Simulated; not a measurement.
# BNH (doublet): one geometry, many settings at distance B1–H3 = 1.174 Å

Aim: run BNH (doublet) at one geometry under a spread of methods and options, and see what each costs and gives.

The runs use an electronic-structure code, Gaussian basis; the settings change from run to run.

18 further runs of the same task are left out: 11 that didn't finish, 7 set aside as unsound or not needed. Runs told in other sessions of the task aren't counted.

### Step 1. The system

The geometry derives from a PBE0/def2-TZVP stationary point (not a proven minimum). One bond is set to the value named and the two fragments are kept rigid.

3 atoms, charge 0, spin multiplicity 2.

Atoms are counted from 1 here; the program's logs count them from 0.

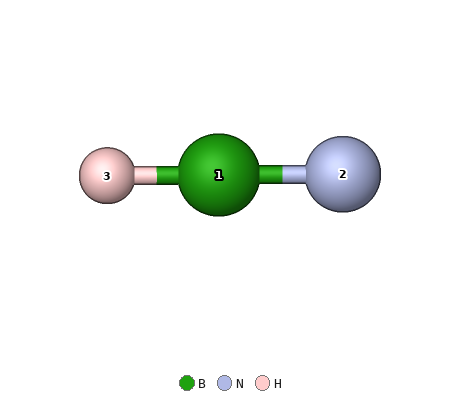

The geometry (boron green, nitrogen light blue, hydrogen pink); atoms are numbered from 1 in the order of the file.

### Step 2. MRCISD+Q(7,4)/6-31G

in.yaml reads:

```yaml
crystal:
  periodic: [false, false, false]
  atoms:
    - {symbol: B, position_ang: [0.000000, 0.000000, 0.043923]}
    - {symbol: N, position_ang: [0.000000, 0.000000, -1.261739]}
    - {symbol: H, position_ang: [0.000000, 0.000000, 1.217815]}
basis:
  gaussian: {orbitals: 6-31G}
magnetization: {spin_polarized: false, initial_magnetization: 1}
correlation: {method: fic_mrcisd_q, electrons: all, active_space: {window: {electrons: 7, orbitals: 4}, states: [{multiplicity: 2, weights: [1, 1, 0.5]}], root: 1}}
scf: {lower_state_search: off}
```

Launch:

```
$ dft run in.yaml --threads 1 --pin off --events-out ev --progress --plain --max-ram 2393MiB
```

Output:

```text
Functional definition: HF
  name "HF"
  cite "Fock, Z. Phys. 61, 126 (1930) doi:10.1007/BF01340294"
  parent pbe
  exchange = exact_x
  correlation = 0
these checks for a lower state are left out or cut short: stability, starts, cluster_reference, orbital_swaps, neighbouring_geometries, increment
447 factors; integrals over basis functions are off by at most 7.4e-8 eV
mean field evaluation 1: about -2164.2279 eV, gradient 2.2e1 eV
mean field evaluation 2: about -2164.2306 eV, gradient 2.2e1 eV
mean field evaluation 4: about -2165.7992 eV, gradient 2.3e0 eV
mean field evaluation 8: about -2165.8484 eV, gradient 9.5e-2 eV
mean field -2165.84862149 eV, -79.5934687748 hartree, gradient 2.7e-6 eV, S^2 0.750000; 0 other end points of the search recorded, 0 dependent functions left out
reference -2165.84862149 eV, -79.5934687748 hartree; 7, 6 occupied and 13, 14 virtual orbitals, 447 factors
state -2165.80387283 eV, -79.5918242920 hartree
state -2165.80387283 eV, -79.5918242919 hartree
state -2164.50784406 eV, -79.5441961131 hartree
contracted CI cycle   1: correlation 0.00000000 eV, 0.0000000000 hartree, residual 1.71e1 eV
contracted CI cycle   2: correlation -3.84761593 eV, -0.1413972774 hartree, residual 3.34e0 eV
contracted CI cycle   3: correlation -4.06815475 eV, -0.1495019295 hartree, residual 1.01e0 eV
contracted CI cycle   4: correlation -4.08865201 eV, -0.1502551900 hartree, residual 3.44e-1 eV
contracted CI cycle   5: correlation -4.09066147 eV, -0.1503290361 hartree, residual 1.10e-1 eV
contracted CI cycle   6: correlation -4.09092177 eV, -0.1503386020 hartree, residual 4.19e-2 eV
contracted CI cycle   7: correlation -4.09095676 eV, -0.1503398880 hartree, residual 1.41e-2 eV
contracted CI cycle   8: correlation -4.09095996 eV, -0.1503400057 hartree, residual 3.94e-3 eV
contracted CI cycle   9: correlation -4.09096018 eV, -0.1503400136 hartree, residual 1.09e-3 eV
contracted CI cycle   1: correlation 0.00000000 eV, 0.0000000000 hartree, residual 1.71e1 eV
contracted CI cycle   2: correlation -3.84761593 eV, -0.1413972774 hartree, residual 3.34e0 eV
contracted CI cycle   3: correlation -4.06815475 eV, -0.1495019295 hartree, residual 1.01e0 eV
contracted CI cycle   4: correlation -4.08865201 eV, -0.1502551900 hartree, residual 3.44e-1 eV
contracted CI cycle   5: correlation -4.09066147 eV, -0.1503290361 hartree, residual 1.10e-1 eV
contracted CI cycle   6: correlation -4.09092177 eV, -0.1503386020 hartree, residual 4.19e-2 eV
contracted CI cycle   7: correlation -4.09095676 eV, -0.1503398880 hartree, residual 1.41e-2 eV
contracted CI cycle   8: correlation -4.09095996 eV, -0.1503400057 hartree, residual 3.94e-3 eV
contracted CI cycle   9: correlation -4.09096018 eV, -0.1503400136 hartree, residual 1.09e-3 eV
state -2165.80387283 eV, -79.5918242920 hartree; corrected -2170.25037389 eV, -79.7552301919 hartree
state -2165.80387283 eV, -79.5918242919 hartree; corrected -2170.25037389 eV, -79.7552301919 hartree
contracted CI cycle   1: correlation 0.00000000 eV, 0.0000000000 hartree, residual 1.80e1 eV
contracted CI cycle   2: correlation -4.10299102 eV, -0.1507821390 hartree, residual 4.19e0 eV
contracted CI cycle   3: correlation -4.52960186 eV, -0.1664597980 hartree, residual 1.85e0 eV
contracted CI cycle   4: correlation -4.59823309 eV, -0.1689819493 hartree, residual 6.53e-1 eV
contracted CI cycle   5: correlation -4.60683156 eV, -0.1692979371 hartree, residual 2.28e-1 eV
contracted CI cycle   6: correlation -4.60782404 eV, -0.1693344102 hartree, residual 8.29e-2 eV
contracted CI cycle   7: correlation -4.60794911 eV, -0.1693390064 hartree, residual 2.84e-2 eV
contracted CI cycle   8: correlation -4.60796317 eV, -0.1693395231 hartree, residual 8.72e-3 eV
contracted CI cycle   9: correlation -4.60796453 eV, -0.1693395730 hartree, residual 2.69e-3 eV
contracted CI cycle  10: correlation -4.60796465 eV, -0.1693395774 hartree, residual 8.72e-4 eV
contracted CI cycle  11: correlation -4.60796466 eV, -0.1693395778 hartree, residual 2.64e-4 eV
state -2164.50784406 eV, -79.5441961131 hartree; corrected -2169.56904047 eV, -79.7301916504 hartree
WARN: 1 active orbitals are nearly empty or full. The corrections depend on them more than the energy does, and are more stable in an active space without them
Total energy: -2170.25037389 eV, -79.7552301919 hartree
Checks for a lower state left out: stability, starts, cluster_reference, orbital_swaps, neighbouring_geometries, increment
```

It took 0.72 s on 1 thread of Intel Xeon at 2.80GHz, shared host.

From the report: 1 determinant; active occupations (of the averaged states) 2.00, 1.80, 1.60, 1.60. The report marks this result as in doubt.

### Step 3. CASCI(3,3)/6-31G

in.yaml reads:

```yaml
crystal:
  periodic: [false, false, false]
  atoms:
    - {symbol: B, position_ang: [0.000000, 0.000000, 0.043923]}
    - {symbol: N, position_ang: [0.000000, 0.000000, -1.261739]}
    - {symbol: H, position_ang: [0.000000, 0.000000, 1.217815]}
basis:
  gaussian: {orbitals: 6-31G}
magnetization: {spin_polarized: false, initial_magnetization: 1}
correlation: {active_space: {window: {electrons: 3, orbitals: 3}, fixed_orbitals: true, states: [{multiplicity: 2, weights: [1, 0.5, 1]}]}}
accuracy: high
```

The command is unchanged.

Output:

```text
Functional definition: HF
  name "HF"
  cite "Fock, Z. Phys. 61, 126 (1930) doi:10.1007/BF01340294"
  parent pbe
  exchange = exact_x
  correlation = 0
464 factors; integrals over basis functions are off by at most 3.3e-9 eV
mean field evaluation 1: about -2164.2279 eV, gradient 2.2e1 eV
mean field evaluation 2: about -2164.2306 eV, gradient 2.2e1 eV
mean field evaluation 4: about -2165.7992 eV, gradient 2.3e0 eV
mean field evaluation 8: about -2165.8484 eV, gradient 9.5e-2 eV
mean field evaluation 16: about -2165.8489 eV, gradient 3.9e-1 eV
mean field evaluation 32: about -2164.5852 eV, gradient 3.5e0 eV
mean field -2165.84862148 eV, -79.5934687743 hartree, gradient 1.9e-8 eV, S^2 0.750000; 6 other end points of the search recorded, 0 dependent functions left out
reference -2165.84862148 eV, -79.5934687743 hartree; 7, 6 occupied and 13, 14 virtual orbitals, 464 factors
state -2166.28832769 eV, -79.6096276796 hartree
state -2165.64527412 eV, -79.5859958969 hartree
state -2159.70257761 eV, -79.3676058282 hartree
Total energy: -2163.52541694 eV, -79.5080925825 hartree
```

It took 0.27 s on 1 thread of Intel Xeon at 2.80GHz, shared host.

From the report: 5 determinants; active occupations (of the averaged states) 1.38, 1.20, 0.42.

### Step 4. HF (UHF)/6-31G*

in.yaml reads:

```yaml
crystal:
  periodic: [false, false, false]
  atoms:
    - {symbol: B, position_ang: [0.000000, 0.000000, 0.043923]}
    - {symbol: N, position_ang: [0.000000, 0.000000, -1.261739]}
    - {symbol: H, position_ang: [0.000000, 0.000000, 1.217815]}
basis:
  gaussian: {orbitals: "6-31G*"}
magnetization: {spin_polarized: true, initial_magnetization: 1}
hamiltonian: {xc: hf}
output: {forces: true, orbitals: {seedname: orbitals}}
```

The command is unchanged.

Output:

```text
Functional definition: HF
  name "HF"
  cite "Fock, Z. Phys. 61, 126 (1930) doi:10.1007/BF01340294"
  parent pbe
  exchange = exact_x
  correlation = 0
311 factors; integrals over basis functions are off by at most 6.7e-4 eV
mean field evaluation 1: about -2165.1560 eV, gradient 1.7e1 eV
mean field evaluation 2: about -2165.1577 eV, gradient 1.7e1 eV
mean field evaluation 4: about -2166.8792 eV, gradient 1.6e0 eV
mean field evaluation 8: about -2166.9197 eV, gradient 4.5e-2 eV
mean field evaluation 16: about -2166.4437 eV, gradient 2.3e0 eV
mean field evaluation 32: about -2166.1937 eV, gradient 3.7e0 eV
mean field evaluation 64: about -2165.8431 eV, gradient 1.4e0 eV
mean field evaluation 96: about -2166.8972 eV, gradient 4.3e-1 eV
mean field -2166.91973806 eV, -79.6328315826 hartree, gradient 1.3e-5 eV, S^2 0.780865; 0 other end points of the search recorded, 0 dependent functions left out
the calculation of the forces begins
reference -2166.91973806 eV, -79.6328315826 hartree; 7, 6 occupied and 25, 26 virtual orbitals, 311 factors
Total energy: -2166.91973806 eV, -79.6328315826 hartree
Atom 0 at     0.000000     0.000000     0.043923 Å, force     0.000000    -0.000000    -0.691494 eV/Å
Atom 1 at     0.000000     0.000000    -1.261739 Å, force    -0.000000    -0.000000     0.902772 eV/Å
Atom 2 at     0.000000     0.000000     1.217815 Å, force     0.000000     0.000000    -0.211278 eV/Å
Dipole moment:    -0.000000    -0.000000     0.643163 e Å
```

Run time: 0.39 s. Hardware: 1 thread of Intel Xeon at 2.80GHz, shared host.

From the report: ⟨S²⟩ of the determinant 0.781 (pure doublet: 0.75).

### Step 5. BCCD(T) on UHF/6-31G

in.yaml, as its differences from that of step 4:

```diff
@@ -7,5 +7,5 @@
 basis:
-  gaussian: {orbitals: "6-31G*"}
+  gaussian: {orbitals: 6-31G}
 magnetization: {spin_polarized: true, initial_magnetization: 1}
-hamiltonian: {xc: hf}
-output: {forces: true, orbitals: {seedname: orbitals}}
+correlation: {method: bccd_t, electrons: outside_noble_gas}
+accuracy: high
```

Launched as before.

Output:

```text
Functional definition: HF
  name "HF"
  cite "Fock, Z. Phys. 61, 126 (1930) doi:10.1007/BF01340294"
  parent pbe
  exchange = exact_x
  correlation = 0
464 factors; integrals over basis functions are off by at most 3.3e-9 eV
mean field evaluation 1: about -2164.1650 eV, gradient 1.7e1 eV
mean field evaluation 2: about -2164.1678 eV, gradient 1.7e1 eV
mean field evaluation 4: about -2165.8470 eV, gradient 1.4e0 eV
mean field evaluation 8: about -2165.8869 eV, gradient 2.5e-1 eV
mean field evaluation 16: about -2164.1658 eV, gradient 1.7e1 eV
mean field evaluation 32: about -2165.8995 eV, gradient 1.1e-4 eV
mean field evaluation 64: about -2165.8777 eV, gradient 8.6e-1 eV
mean field evaluation 96: about -2165.8998 eV, gradient 1.3e-1 eV
mean field evaluation 128: about -2160.2618 eV, gradient 9.3e0 eV
mean field evaluation 160: about -2165.8998 eV, gradient 4.4e-2 eV
mean field -2165.89949354 eV, -79.5953382882 hartree, gradient 7.8e-8 eV, S^2 0.814110; 11 other end points of the search recorded, 0 dependent functions left out
determinant -2165.89949354 eV, -79.5953382882 hartree, with singles and doubles -2170.07855265 eV, -79.7489158777 hartree
determinant -2164.98658764 eV, -79.5617896152 hartree, with singles and doubles -2169.45425210 eV, -79.7259732556 hartree
2 core orbitals not correlated: weight in the atoms' cores, before any rotation towards them, 1.000 or more for the frozen orbitals, at most 0.000 for the correlated occupied ones
reference -2165.89949354 eV, -79.5953382882 hartree; 5, 4 occupied and 13, 14 virtual orbitals, 464 factors
second order -3.62788188 eV of doubles, -0.00000000 eV of singles
cycle   1  -4.15681828 eV  change    2.2e-2 eV  update   1.7e-2
cycle   2  -4.15608840 eV  change    7.3e-4 eV  update   6.9e-3
cycle   3  -4.15592916 eV  change    1.6e-4 eV  update   4.8e-3
cycle   4  -4.15195740 eV  change    4.0e-3 eV  update   2.4e-3
cycle   5  -4.15261819 eV  change   -6.6e-4 eV  update   9.3e-4
cycle   6  -4.15279911 eV  change   -1.8e-4 eV  update   2.9e-4
cycle   7  -4.15297082 eV  change   -1.7e-4 eV  update   1.2e-4
cycle   8  -4.15307858 eV  change   -1.1e-4 eV  update   6.7e-5
cycle   9  -4.15309807 eV  change   -1.9e-5 eV  update   3.3e-5
cycle  10  -4.15310680 eV  change   -8.7e-6 eV  update   1.2e-5
cycle  11  -4.15310712 eV  change   -3.2e-7 eV  update   3.8e-6
cycle  12  -4.15310543 eV  change    1.7e-6 eV  update   1.2e-6
cycle  13  -4.15310530 eV  change    1.2e-7 eV  update   4.5e-7
cycle  14  -4.15310527 eV  change    3.1e-8 eV  update   1.6e-7
cycle  15  -4.15310529 eV  change   -1.7e-8 eV  update   6.6e-8
cycle  16  -4.15310537 eV  change   -8.0e-8 eV  update   3.3e-8
cycle  17  -4.15310444 eV  change    9.3e-7 eV  update   1.3e-7
cycle  18  -4.15310440 eV  change    4.3e-8 eV  update   6.0e-8
cycle  19  -4.15310432 eV  change    7.8e-8 eV  update   2.2e-8
cycle  20  -4.15310431 eV  change    1.1e-8 eV  update   7.7e-9
cycle  21  -4.15310431 eV  change   -3.8e-9 eV  update   3.2e-9
cycle  22  -4.15310432 eV  change  -4.5e-10 eV  update   1.4e-9
cycle  23  -4.15310432 eV  change   1.5e-10 eV  update  7.2e-10
perturbative correction -0.14808983 eV, -0.0054422008 hartree
Total energy: -2170.20068769 eV, -79.7534042576 hartree
```

It took 1.2 s on 1 thread of Intel Xeon at 2.80GHz, shared host.

From the report: ⟨S²⟩ of the determinant 0.814 (pure doublet: 0.75); correlation -4.3012 eV; largest double amplitude 0.12.

### Step 6. CCSD(T) on ROHF/6-31G

in.yaml, as its differences from that of step 5:

```diff
@@ -8,4 +8,4 @@
   gaussian: {orbitals: 6-31G}
-magnetization: {spin_polarized: true, initial_magnetization: 1}
-correlation: {method: bccd_t, electrons: outside_noble_gas}
-accuracy: high
+magnetization: {spin_polarized: false, initial_magnetization: 1}
+correlation: {method: ccsd_t, electrons: outside_noble_gas, diis_vectors: 1}
+output: {forces: true}
```

Launched as before.

Output:

```text
Functional definition: HF
  name "HF"
  cite "Fock, Z. Phys. 61, 126 (1930) doi:10.1007/BF01340294"
  parent pbe
  exchange = exact_x
  correlation = 0
290 factors; integrals over basis functions are off by at most 2.0e-4 eV
mean field evaluation 1: about -2164.2279 eV, gradient 2.2e1 eV
mean field evaluation 2: about -2164.2305 eV, gradient 2.2e1 eV
mean field evaluation 4: about -2165.7991 eV, gradient 2.3e0 eV
mean field evaluation 8: about -2165.8484 eV, gradient 9.5e-2 eV
mean field evaluation 16: about -2165.8325 eV, gradient 7.5e-1 eV
mean field evaluation 32: about -2165.8450 eV, gradient 8.6e-1 eV
mean field evaluation 64: about -2164.6937 eV, gradient 7.2e-1 eV
mean field evaluation 96: about -2164.6995 eV, gradient 3.8e-4 eV
mean field -2165.84856527 eV, -79.5934667088 hartree, gradient 2.7e-6 eV, S^2 0.750000; 6 other end points of the search recorded, 0 dependent functions left out
mean field evaluation 128: about -2165.8994 eV, gradient 9.4e-4 eV
mean field evaluation 160: about -2165.3305 eV, gradient 1.8e0 eV
determinant -2165.84856527 eV, -79.5934667088 hartree, with singles and doubles -2170.07415543 eV, -79.7487542830 hartree
determinant -2164.69954688 eV, -79.5512410618 hartree, with singles and doubles -2169.45585023 eV, -79.7260319859 hartree
2 core orbitals not correlated: weight in the atoms' cores, before any rotation towards them, 1.000 or more for the frozen orbitals, at most 0.000 for the correlated occupied ones
reference -2165.84856527 eV, -79.5934667088 hartree; 5, 4 occupied and 13, 14 virtual orbitals, 290 factors
second order -3.76718901 eV of doubles, -0.01120024 eV of singles
cycle   1  -4.22605559 eV  change   -4.7e-4 eV  update   1.1e-3
cycle   2  -4.22646458 eV  change   -4.1e-4 eV  update   8.2e-4
cycle   3  -4.22664972 eV  change   -1.9e-4 eV  update   3.9e-4
cycle   4  -4.22669074 eV  change   -4.1e-5 eV  update   1.6e-4
cycle   5  -4.22678771 eV  change   -9.7e-5 eV  update   9.7e-5
cycle   6  -4.22681879 eV  change   -3.1e-5 eV  update   6.8e-5
cycle   7  -4.22687031 eV  change   -5.2e-5 eV  update   4.6e-5
cycle   8  -4.22686971 eV  change    6.0e-7 eV  update   2.7e-5
cycle   9  -4.22688071 eV  change   -1.1e-5 eV  update   1.5e-5
cycle  10  -4.22687743 eV  change    3.3e-6 eV  update   9.9e-6
cycle  11  -4.22688179 eV  change   -4.4e-6 eV  update   7.0e-6
cycle  12  -4.22688139 eV  change    4.0e-7 eV  update   4.7e-6
cycle  13  -4.22688441 eV  change   -3.0e-6 eV  update   2.8e-6
cycle  14  -4.22688409 eV  change    3.2e-7 eV  update   1.6e-6
cycle  15  -4.22688487 eV  change   -7.7e-7 eV  update   1.0e-6
cycle  16  -4.22688492 eV  change   -5.6e-8 eV  update   7.3e-7
cycle  17  -4.22688538 eV  change   -4.6e-7 eV  update   5.0e-7
perturbative correction -0.12919226 eV, -0.0047477281 hartree
the calculation of the forces begins
Total energy: -2170.20464292 eV, -79.7535496096 hartree
Atom 0 at     0.000000     0.000000     0.043923 Å, force     0.000000    -0.000000     2.365182 eV/Å
Atom 1 at     0.000000     0.000000    -1.261739 Å, force     0.000000    -0.000000    -2.515371 eV/Å
Atom 2 at     0.000000     0.000000     1.217815 Å, force     0.000000     0.000000     0.150190 eV/Å
Dipole moment:    -0.000000    -0.000000     0.528081 e Å
```

Wall time 0.88 s (1 thread of Intel Xeon at 2.80GHz, shared host).

From the report: correlation -4.3561 eV; T1 0.023; largest double amplitude 0.12.

### Step 7. BCCD on ROHF/6-31G

in.yaml, as its differences from that of step 6:

```diff
@@ -9,3 +9,3 @@
 magnetization: {spin_polarized: false, initial_magnetization: 1}
-correlation: {method: ccsd_t, electrons: outside_noble_gas, diis_vectors: 1}
+correlation: {method: bccd, electrons: outside_noble_gas}
 output: {forces: true}
```

Launched as before.

Output:

```text
Functional definition: HF
  name "HF"
  cite "Fock, Z. Phys. 61, 126 (1930) doi:10.1007/BF01340294"
  parent pbe
  exchange = exact_x
  correlation = 0
290 factors; integrals over basis functions are off by at most 2.0e-4 eV
mean field evaluation 1: about -2164.2279 eV, gradient 2.2e1 eV
mean field evaluation 2: about -2164.2305 eV, gradient 2.2e1 eV
mean field evaluation 4: about -2165.7991 eV, gradient 2.3e0 eV
mean field evaluation 8: about -2165.8484 eV, gradient 9.5e-2 eV
mean field evaluation 16: about -2165.8325 eV, gradient 7.5e-1 eV
mean field evaluation 32: about -2165.8450 eV, gradient 8.6e-1 eV
mean field evaluation 64: about -2164.6937 eV, gradient 7.2e-1 eV
mean field evaluation 96: about -2164.6995 eV, gradient 3.8e-4 eV
mean field -2165.84856527 eV, -79.5934667088 hartree, gradient 2.7e-6 eV, S^2 0.750000; 6 other end points of the search recorded, 0 dependent functions left out
mean field evaluation 128: about -2165.8994 eV, gradient 9.4e-4 eV
mean field evaluation 160: about -2165.3305 eV, gradient 1.8e0 eV
determinant -2165.84856527 eV, -79.5934667088 hartree, with singles and doubles -2170.07415543 eV, -79.7487542830 hartree
determinant -2164.69954688 eV, -79.5512410618 hartree, with singles and doubles -2169.45585023 eV, -79.7260319859 hartree
2 core orbitals not correlated: weight in the atoms' cores, before any rotation towards them, 1.000 or more for the frozen orbitals, at most 0.000 for the correlated occupied ones
reference -2165.84856527 eV, -79.5934667088 hartree; 5, 4 occupied and 13, 14 virtual orbitals, 290 factors
second order -3.76718901 eV of doubles, -0.01120024 eV of singles
cycle   1  -4.20658313 eV  change    1.9e-2 eV  update   1.7e-2
cycle   2  -4.20290335 eV  change    3.7e-3 eV  update   5.8e-3
cycle   3  -4.20419242 eV  change   -1.3e-3 eV  update   1.7e-3
cycle   4  -4.20328793 eV  change    9.0e-4 eV  update   7.1e-4
cycle   5  -4.20363154 eV  change   -3.4e-4 eV  update   3.8e-4
cycle   6  -4.20375949 eV  change   -1.3e-4 eV  update   1.5e-4
cycle   7  -4.20380666 eV  change   -4.7e-5 eV  update   6.2e-5
cycle   8  -4.20385975 eV  change   -5.3e-5 eV  update   3.1e-5
cycle   9  -4.20386885 eV  change   -9.1e-6 eV  update   1.4e-5
cycle  10  -4.20386871 eV  change    1.3e-7 eV  update   6.1e-6
cycle  11  -4.20386983 eV  change   -1.1e-6 eV  update   3.0e-6
cycle  12  -4.20386905 eV  change    7.8e-7 eV  update   1.5e-6
cycle  13  -4.20386932 eV  change   -2.7e-7 eV  update   5.7e-7
the calculation of the forces begins
Total energy: -2170.05243459 eV, -79.7479560569 hartree
Atom 0 at     0.000000     0.000000     0.043923 Å, force    -0.000000     0.000000     2.019296 eV/Å
Atom 1 at     0.000000     0.000000    -1.261739 Å, force    -0.000000     0.000000    -2.131298 eV/Å
Atom 2 at     0.000000     0.000000     1.217815 Å, force    -0.000000     0.000000     0.112002 eV/Å
Dipole moment:     0.000000    -0.000000     0.536214 e Å
```

Wall time 0.87 s (1 thread of Intel Xeon at 2.80GHz, shared host).

From the report: correlation -4.2039 eV; largest double amplitude 0.12.

### Step 8. CASSCF(1,3)/6-31G

in.yaml, as its differences from that of step 7:

```diff
@@ -9,3 +9,2 @@
 magnetization: {spin_polarized: false, initial_magnetization: 1}
-correlation: {method: bccd, electrons: outside_noble_gas}
-output: {forces: true}
+correlation: {active_space: {window: {electrons: 1, orbitals: 3}}}
```

Same command.

Output:

```text
Functional definition: HF
  name "HF"
  cite "Fock, Z. Phys. 61, 126 (1930) doi:10.1007/BF01340294"
  parent pbe
  exchange = exact_x
  correlation = 0
290 factors; integrals over basis functions are off by at most 2.0e-4 eV
mean field evaluation 1: about -2164.2279 eV, gradient 2.2e1 eV
mean field evaluation 2: about -2164.2305 eV, gradient 2.2e1 eV
mean field evaluation 4: about -2165.7991 eV, gradient 2.3e0 eV
mean field evaluation 8: about -2165.8484 eV, gradient 9.5e-2 eV
mean field evaluation 16: about -2165.8486 eV, gradient 1.2e-2 eV
mean field evaluation 32: about -2164.6995 eV, gradient 2.7e-4 eV
mean field -2165.84856527 eV, -79.5934667088 hartree, gradient 2.7e-6 eV, S^2 0.750000; 6 other end points of the search recorded, 0 dependent functions left out
reference -2165.84856527 eV, -79.5934667088 hartree; 7, 6 occupied and 13, 14 virtual orbitals, 290 factors
state -2165.84856527 eV, -79.5934667088 hartree
Total energy: -2165.84856527 eV, -79.5934667088 hartree
```

It took 0.36 s on 1 thread of Intel Xeon at 2.80GHz, shared host.

From the report: 3 determinants; active occupations 1.00, 0.00, 0.00. With so small a space the active step adds no correlation: the energy is the mean field's.

(Part 1 of 2 ends here.)
